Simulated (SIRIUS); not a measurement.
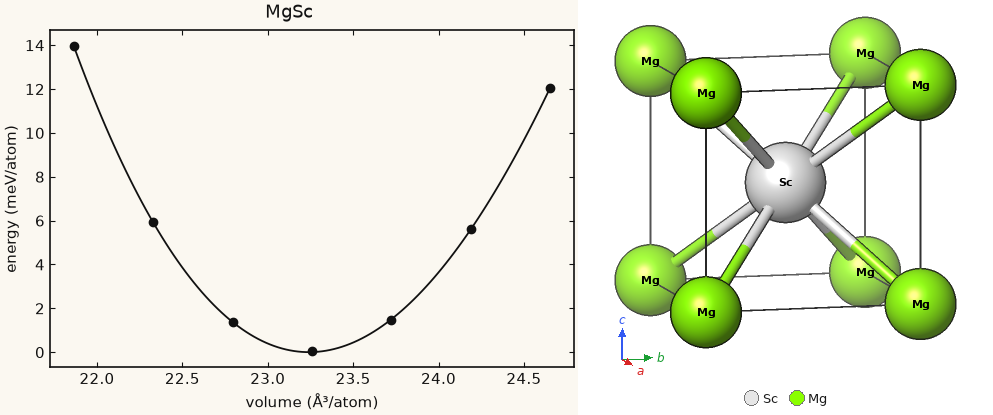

The plot gives the computed energy against volume for MgSc, space group Pm-3m (No. 221). The conventional cell is drawn beside the plot.

Cell as given: a = 3.596 Å, b = 3.596 Å, c = 3.596 Å, α = 90.00°, β = 90.00°, γ = 90.00°; 2 atoms.

Calculation (SIRIUS 7.12.0): all-electron LAPW DFT, no spin polarisation; energies at scaled volumes of the given cell, shape and fractions fixed, counted from the fit's minimum, third-order Birch-Murnaghan fit. Level: PBE.

```tsv
setting	value
k mesh	7×7×7
occupations	Fermi–Dirac
smearing width	0.05 eV
potentials	all electron FP LAPW
program settings	basis apw+lo standard, gk cutoff 3.67 1/bohr, pw cutoff 20 1/bohr
```

What equilibrium volume and bulk modulus follow from the curve?

Answer. A third-order Birch–Murnaghan fit gives V0 = 23.24 Å³/atom, B0 = 49.6 GPa and B′ = 3.9.

The computed values:

```
volume (Å³/atom)  energy (meV/atom)
           21.86              13.98
           22.33               5.93
           22.79               1.36
           23.26               0.04
           23.72               1.47
           24.19               5.62
           24.65              12.07
```

The PBE equation of state behind this (2 atoms in its input) took 4.4 min (wall time) on one thread of Arm Neoverse V1. The host was shared, so the time is rough.
